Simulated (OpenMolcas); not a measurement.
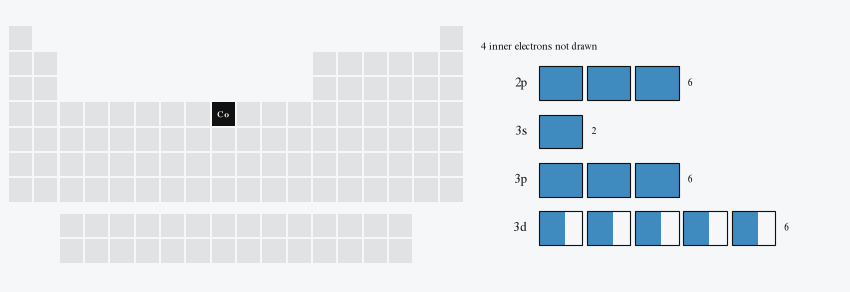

Left, the place of cobalt in the periodic table; right, the outer shells of the leading configuration of the lowest level: a box for each of the 2l + 1 orbitals, shaded by the share of the shell that is filled, with the electron count at the right.

## Multiconfigurational calculation for Co³⁺ (part 1 of 2)

- system: Co³⁺, among 6 point charges of −2.2 e at 1.84 Å, octahedron (Oh), whose field is part of the energies.
- method: state-averaged CASSCF, active space 6 electrons in the shell 3d, basis ANO-RCC-VDZP, DKH2 scalar Hamiltonian, spin-orbit coupling by RASSI with atomic mean-field integrals (OpenMolcas)

## Input file
```
&GATEWAY
Coord
1

Co 0.0 0.0 0.0
Basis=ANO-RCC-VDZP
Group=XYZ
NoMove
AngMom=0.0 0.0 0.0
AMFI
XField
3 Angstrom 0
1.840000 0.000000 0.000000 -2.200000
0.000000 1.840000 0.000000 -2.200000
0.000000 0.000000 1.840000 -2.200000
&SEWARD
&RASSCF
FileOrb=start.orb
Symmetry=1
Spin=5
nActEl=6 0 0
Inactive=3 6
Ras2=5 0
CIRoot=5 5 1
SDav=5
CIMx=300
Iter=120 100
PrWF=0.3
OrbListing=Nothing
MaxOrb=0
>>> COPY $Project.JobIph JOB001
&RASSCF
FileOrb=start.orb
Symmetry=1
Spin=3
nActEl=6 0 0
Inactive=3 6
Ras2=5 0
CIRoot=45 45 1
SDav=45
CIMx=300
Iter=120 100
PrWF=0.3
OrbListing=Nothing
MaxOrb=0
>>> COPY $Project.JobIph JOB002
&RASSCF
FileOrb=start.orb
Symmetry=1
Spin=1
nActEl=6 0 0
Inactive=3 6
Ras2=5 0
CIRoot=50 50 1
SDav=50
CIMx=300
Iter=120 100
PrWF=0.3
OrbListing=Nothing
MaxOrb=0
>>> COPY $Project.JobIph JOB003
&RASSI
NrOfJobIphs=3 5 45 50
1 2 3 4 5
1 2 3 4 5 6 7 8 9 10 11 12 13 14 15 16 17 18 19 20 21 22 23 24 25 26 27
28 29 30 31 32 33 34 35 36 37 38 39 40 41 42 43 44 45
1 2 3 4 5 6 7 8 9 10 11 12 13 14 15 16 17 18 19 20 21 22 23 24 25 26 27
28 29 30 31 32 33 34 35 36 37 38 39 40 41 42 43 44 45 46 47 48 49 50
IphNames
JOB001
JOB002
JOB003
EJob
SpinOrbit
DIPRint=1.0
SOCoupling=1000.0
Subsets=2
Property=9
'ANGMOM' 1 'ANGMOM' 2 'ANGMOM' 3 'MLTPL  1' 1 'MLTPL  1' 2 'MLTPL  1' 3
'AMFI' 1 'AMFI' 2 'AMFI' 3
SOProperty=3
'ANGMOM' 1 'ANGMOM' 2 'ANGMOM' 3
```

The file start.orb holds starting orbitals from an earlier step. A driver script formed the levels outside the program, from RASSI's spin-orbit matrix and the active-space energies, averaged over the components of each term or state.

Hardware: 1 thread of Intel Xeon (Granite Rapids), 192 GiB of memory available, shared host.

Command:
```bash
OMP_NUM_THREADS=1 MOLCAS_MEM=1689 MOLCAS_PROJECT=a pymolcas a.inp > a.log  # once for each step of the input, in one work folder
```

## Log (extracts)
```
--- SEWARD ---
Basis set label: CO.ANO-RCC...5S4P2D1F.

      Electronic valence basis set:
      ------------------
      Associated Effective Charge  27.000000 au
      Associated Actual Charge     27.000000 au
      Nuclear Model: Point charge

      Shell  nPrim  nBasis  Cartesian Spherical Contaminant
         s      21       5        X
         p      15       4        X
         d      10       2                 X
         f       6       1                 X
                  Relativistic Douglas-Kroll-Hess integrals:
                    - DKH order of Hamiltonian: 2
                    - DKH order of Properties : 0
                  Atomic mean-field integrals
--- RASSCF ---
Wave function specifications:
      -----------------------------

      Number of closed shell electrons          18
      Number of electrons in active shells       6
      Max number of holes in RAS1 space          0
      Max nr of electrons in RAS3 space          0
      Number of inactive orbitals                9
      Number of active orbitals                  5
      Number of secondary orbitals              20
      Spin quantum number                      2.0
      State symmetry                             1
Orbital specifications:
      -----------------------

      Symmetry species                           1   2
                                                ag  au
      Frozen orbitals                            0   0
      Inactive orbitals                          3   6
      Active orbitals                            5   0
      RAS1 orbitals                              0   0
      RAS2 orbitals                              5   0
      RAS3 orbitals                              0   0
      Secondary orbitals                         7  13
      Deleted orbitals                           0   0
      Number of basis functions                 15  19
      Number of CSFs                             5
      Number of root(s) required                 5
      Iter CI   SX   CI       RASSCF       Energy    max ROT     max BLB   max BLB  Level Ln srch  Step   QN
          iter iter root      energy       change     param      element    value   shift minimum  type update
 Nr of preliminary CI iterations:   1
      Total energies have been shifted. Add                -1000.00 au
        1   1    6    0  -400.91691078    0.00E+00  -1.46E-01*   6  13 1  5.13E-01*  0.66   0.00    SX    NO
        2   1    6    0  -401.22115176   -3.04E-01* -1.88E-02    4  10 2  2.50E-01*  1.04   0.00    SX    NO
        3   1    5    0  -401.23915120   -1.80E-02* -1.08E-02    8  15 1  3.52E-02*  0.96   0.00    SX    NO
        4   1    5    0  -401.24031062   -1.16E-03* -1.37E-03    6  12 2  1.65E-02*  0.98   0.00    SX    NO
        5   1    4    0  -401.24042104   -1.10E-04* -1.56E-03    6  13 1  3.83E-03*  0.97   1.20    QN   YES
        6   1    4    0  -401.24043616   -1.51E-05*  1.94E-04    6  13 1  4.85E-04*  0.98   1.09    QN   YES
        7   1    4    0  -401.24043645   -2.92E-07* -5.55E-05    5  11 2 -1.58E-04*  0.98   1.29    QN   YES
        8   1    3    0  -401.24043649   -3.80E-08*  1.37E-05    7  14 1 -3.14E-05   0.98   1.16    QN   YES
        9   1    3    0  -401.24043649   -1.77E-09  -1.34E-06    6   9 2  6.53E-06   0.98   1.11    QN   YES
      Convergence after  9 iterations
       10   1    3    0  -401.24043649   -4.62E-11  -1.34E-06    5   8 2  1.48E-06   0.98   1.11    QN   YES
      Natural orbitals and occupation numbers for root  1
      sym 1:   1.000000   1.000000   1.000000   2.000000   1.000000
      Natural orbitals and occupation numbers for root  2
      sym 1:   2.000000   1.000000   1.000000   1.000000   1.000000
      Natural orbitals and occupation numbers for root  3
      sym 1:   1.000000   2.000000   1.000000   1.000000   1.000000
::    RASSCF root number  1 Total energy:  -1401.25164377
::    RASSCF root number  2 Total energy:  -1401.25164377
::    RASSCF root number  3 Total energy:  -1401.25164377
::    RASSCF root number  4 Total energy:  -1401.22362557
::    RASSCF root number  5 Total energy:  -1401.22362557
--- RASSCF ---
Wave function specifications:
      -----------------------------

      Number of closed shell electrons          18
      Number of electrons in active shells       6
      Max number of holes in RAS1 space          0
      Max nr of electrons in RAS3 space          0
      Number of inactive orbitals                9
      Number of active orbitals                  5
      Number of secondary orbitals              20
      Spin quantum number                      1.0
      State symmetry                             1
Orbital specifications:
      -----------------------

      Symmetry species                           1   2
                                                ag  au
      Frozen orbitals                            0   0
      Inactive orbitals                          3   6
      Active orbitals                            5   0
      RAS1 orbitals                              0   0
      RAS2 orbitals                              5   0
      RAS3 orbitals                              0   0
      Secondary orbitals                         7  13
      Deleted orbitals                           0   0
      Number of basis functions                 15  19
      Number of CSFs                            45
      Number of root(s) required                45
      Iter CI   SX   CI       RASSCF       Energy    max ROT     max BLB   max BLB  Level Ln srch  Step   QN
          iter iter root      energy       change     param      element    value   shift minimum  type update
 Nr of preliminary CI iterations:   1
      Total energies have been shifted. Add                -1000.00 au
        1   1    3    0  -401.06162832    0.00E+00   6.70E-03    8  15 1 -2.19E-02*  0.97   0.00    SX    NO
        2   1    5    0  -401.06238232   -7.54E-04*  1.05E-03    4  10 2 -1.39E-02*  0.95   0.00    SX    NO
        3   1    4    0  -401.06244895   -6.66E-05*  5.48E-04    7  14 1 -1.65E-03*  0.96   0.00    SX    NO
        4   1    4    0  -401.06245588   -6.93E-06* -9.11E-05    4  10 2 -1.22E-03*  0.96   0.00    SX    NO
        5   1    4    0  -401.06245666   -7.85E-07* -3.90E-05    4  10 2 -2.51E-04*  0.96   1.43    LS   YES
        6   1    4    0  -401.06245674   -7.74E-08*  4.93E-05    4  10 2  1.64E-04*  0.96   1.00    QN   YES
        7   1    3    0  -401.06245677   -2.88E-08* -8.08E-06    8  15 1  2.91E-05   0.96   0.89    QN   YES
        8   1    3    0  -401.06245677   -7.36E-10  -2.41E-06    8  15 1  6.20E-06   0.96   1.13    QN   YES
      Convergence after  8 iterations
        9   1    3    0  -401.06245677   -5.07E-11  -2.41E-06    7  14 1 -1.54E-06   0.96   1.13    QN   YES
      Natural orbitals and occupation numbers for root  1
      sym 1:   1.711480   1.864663   0.865663   1.231386   0.326807
      Natural orbitals and occupation numbers for root  2
      sym 1:   1.261229   1.865055   0.831789   1.682408   0.359519
      Natural orbitals and occupation numbers for root  3
      sym 1:   1.830860   1.112121   0.185471   1.860428   1.011120
::    RASSCF root number  1 Total energy:  -1401.14714489
::    RASSCF root number  2 Total energy:  -1401.14714489
::    RASSCF root number  3 Total energy:  -1401.14714489
::    RASSCF root number  4 Total energy:  -1401.13710078
::    RASSCF root number  5 Total energy:  -1401.13710078
::    RASSCF root number  6 Total energy:  -1401.13710078
::    RASSCF root number  7 Total energy:  -1401.12867200
::    RASSCF root number  8 Total energy:  -1401.12867200
::    RASSCF root number  9 Total energy:  -1401.12867200
::    RASSCF root number 10 Total energy:  -1401.11911391
::    RASSCF root number 11 Total energy:  -1401.11911391
::    RASSCF root number 12 Total energy:  -1401.11306078
::    RASSCF root number 13 Total energy:  -1401.11306078
::    RASSCF root number 14 Total energy:  -1401.11306078
::    RASSCF root number 15 Total energy:  -1401.11181664
::    RASSCF root number 16 Total energy:  -1401.11181664
::    RASSCF root number 17 Total energy:  -1401.11181664
::    RASSCF root number 18 Total energy:  -1401.09942851
::    RASSCF root number 19 Total energy:  -1401.09798013
::    RASSCF root number 20 Total energy:  -1401.09798013
::    RASSCF root number 21 Total energy:  -1401.09798013
::    RASSCF root number 22 Total energy:  -1401.09771001
::    RASSCF root number 23 Total energy:  -1401.09771001
::    RASSCF root number 24 Total energy:  -1401.09771001
::    RASSCF root number 25 Total energy:  -1401.08992340
::    RASSCF root number 26 Total energy:  -1401.08992340
::    RASSCF root number 27 Total energy:  -1401.07976729
::    RASSCF root number 28 Total energy:  -1401.07313032
::    RASSCF root number 29 Total energy:  -1401.07313032
::    RASSCF root number 30 Total energy:  -1401.07313032
--- RASSCF ---
Wave function specifications:
      -----------------------------

      Number of closed shell electrons          18
      Number of electrons in active shells       6
      Max number of holes in RAS1 space          0
      Max nr of electrons in RAS3 space          0
      Number of inactive orbitals                9
      Number of active orbitals                  5
      Number of secondary orbitals              20
      Spin quantum number                      0.0
      State symmetry                             1
Orbital specifications:
      -----------------------

      Symmetry species                           1   2
                                                ag  au
      Frozen orbitals                            0   0
      Inactive orbitals                          3   6
      Active orbitals                            5   0
      RAS1 orbitals                              0   0
      RAS2 orbitals                              5   0
      RAS3 orbitals                              0   0
      Secondary orbitals                         7  13
      Deleted orbitals                           0   0
      Number of basis functions                 15  19
      Number of CSFs                            50
      Number of root(s) required                50
      Iter CI   SX   CI       RASSCF       Energy    max ROT     max BLB   max BLB  Level Ln srch  Step   QN
          iter iter root      energy       change     param      element    value   shift minimum  type update
 Nr of preliminary CI iterations:   1
      Total energies have been shifted. Add                -1000.00 au
        1   1    3    0  -400.97388035    0.00E+00  -2.77E-03    6  13 1 -8.61E-03*  0.95   0.00    SX    NO
        2   1    5    0  -400.97406796   -1.88E-04* -5.26E-04    6  12 2 -6.97E-03*  0.94   0.00    SX    NO
        3   1    4    0  -400.97408455   -1.66E-05*  2.28E-04    6  12 2 -6.91E-04*  0.95   0.00    SX    NO
        4   1    4    0  -400.97408623   -1.69E-06* -4.53E-05    6  12 2 -6.06E-04*  0.95   0.00    SX    NO
        5   1    3    0  -400.97408642   -1.87E-07*  3.44E-05    6  12 2 -1.15E-04*  0.95   1.39    QN   YES
        6   1    3    0  -400.97408645   -2.45E-08* -3.07E-06    6  13 1  1.03E-05   0.95   0.96    QN   YES
        7   1    3    0  -400.97408645   -1.58E-10  -5.32E-07    6  12 2  2.00E-06   0.95   1.02    QN   YES
      Convergence after  7 iterations
        8   1    3    0  -400.97408645   -7.96E-12  -5.32E-07    7  14 1 -5.33E-07   0.95   1.02    QN   YES
      Natural orbitals and occupation numbers for root  1
      sym 1:   1.916092   1.916092   0.125862   1.916092   0.125862
      Natural orbitals and occupation numbers for root  2
      sym 1:   1.942621   1.943912   0.999308   1.002144   0.112015
      Natural orbitals and occupation numbers for root  3
      sym 1:   1.877884   1.066951   0.172354   1.943922   0.938889
::    RASSCF root number  1 Total energy:  -1401.10880978
::    RASSCF root number  2 Total energy:  -1401.09321123
::    RASSCF root number  3 Total energy:  -1401.09321123
::    RASSCF root number  4 Total energy:  -1401.09321123
::    RASSCF root number  5 Total energy:  -1401.07796194
::    RASSCF root number  6 Total energy:  -1401.07796194
::    RASSCF root number  7 Total energy:  -1401.07796194
::    RASSCF root number  8 Total energy:  -1401.06793437
::    RASSCF root number  9 Total energy:  -1401.06793437
::    RASSCF root number 10 Total energy:  -1401.06385558
::    RASSCF root number 11 Total energy:  -1401.05816123
::    RASSCF root number 12 Total energy:  -1401.05804218
::    RASSCF root number 13 Total energy:  -1401.05804218
::    RASSCF root number 14 Total energy:  -1401.05804218
::    RASSCF root number 15 Total energy:  -1401.05648805
::    RASSCF root number 16 Total energy:  -1401.05648805
::    RASSCF root number 17 Total energy:  -1401.05648805
::    RASSCF root number 18 Total energy:  -1401.04474207
::    RASSCF root number 19 Total energy:  -1401.04474207
::    RASSCF root number 20 Total energy:  -1401.03749360
::    RASSCF root number 21 Total energy:  -1401.03749360
::    RASSCF root number 22 Total energy:  -1401.03749360
::    RASSCF root number 23 Total energy:  -1401.02068838
::    RASSCF root number 24 Total energy:  -1401.02068838
::    RASSCF root number 25 Total energy:  -1401.02068838
::    RASSCF root number 26 Total energy:  -1401.01737151
::    RASSCF root number 27 Total energy:  -1400.99693958
::    RASSCF root number 28 Total energy:  -1400.99693958
::    RASSCF root number 29 Total energy:  -1400.97930081
::    RASSCF root number 30 Total energy:  -1400.97298807
```

(Continued in part 2.) Outcome of the run: converged.
